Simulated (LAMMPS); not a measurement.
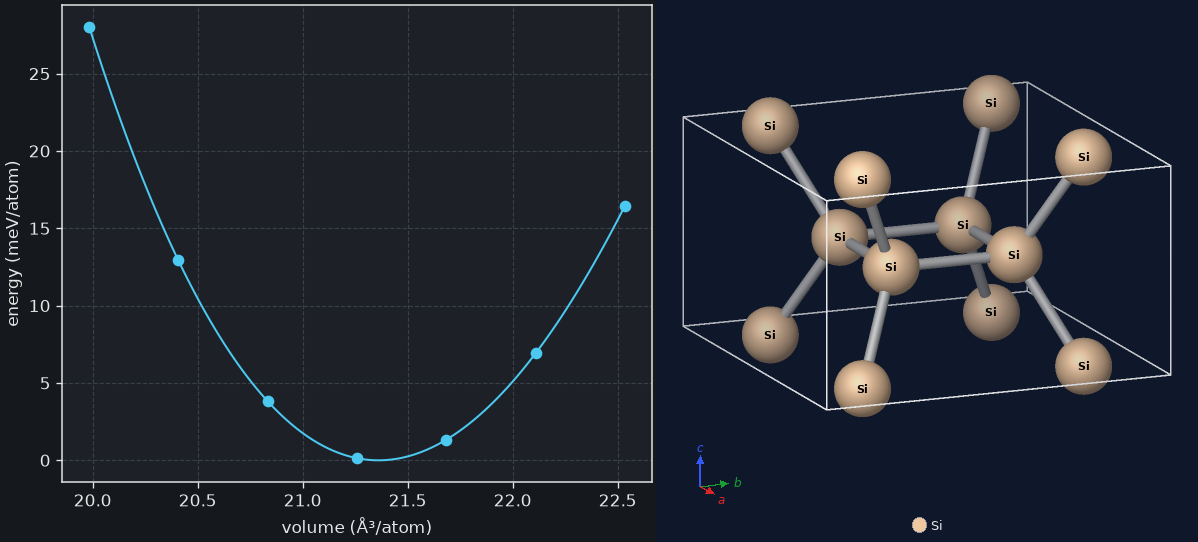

Plotted: energy against volume for Si, space group I4/mmm (No. 139). The conventional cell is drawn beside the plot.

Starting cell:
```yaml
crystal:
  lattice:
    - [-3.32544, 3.32544, 1.92239]
    - [3.32544, -3.32544, 1.92239]
    - [3.32544, 3.32544, -1.92239]
  atoms:
    - { symbol: Si, position: [0.82120, 0.17880, 0.00000] }
    - { symbol: Si, position: [0.17880, 0.82120, 0.00000] }
    - { symbol: Si, position: [0.82120, 0.82120, 0.64240] }
    - { symbol: Si, position: [0.17880, 0.17880, 0.35760] }
```

Method: interatomic potential or force field; energies at scaled volumes of the given cell, shape and fractions fixed unless a setting frees them, counted from the fit's minimum, third-order Birch-Murnaghan fit (LAMMPS 22 Jul 2025 update 4).

method Tersoff; potentials SiC_1990.tersoff.

From this curve and the settings, what does the calculation give for the pressure at the same points?

The pressure falls from 6.92 GPa at volume 19.98 Å³/atom to −4.28 GPa at 22.53 Å³/atom, and changes sign near 21.37 Å³/atom.

| volume (Å³/atom) | pressure (GPa) |
| --- | --- |
| 19.98 | 6.92 |
| 20.41 | 4.52 |
| 20.83 | 2.37 |
| 21.26 | 0.44 |
| 21.68 | −1.31 |
| 22.11 | −2.87 |
| 22.53 | −4.28 |

Note: shape and atomic fractions are frozen while scaling, which makes layered, chain and framework solids too stiff.

Time and hardware: the LAMMPS run behind this took 0.16 s (wall time) on one thread of Intel Xeon 6975P-C (Granite Rapids). Command: `lmp -in in.lammps -log none -nocite`. The host was shared with other jobs, which can slow a run.
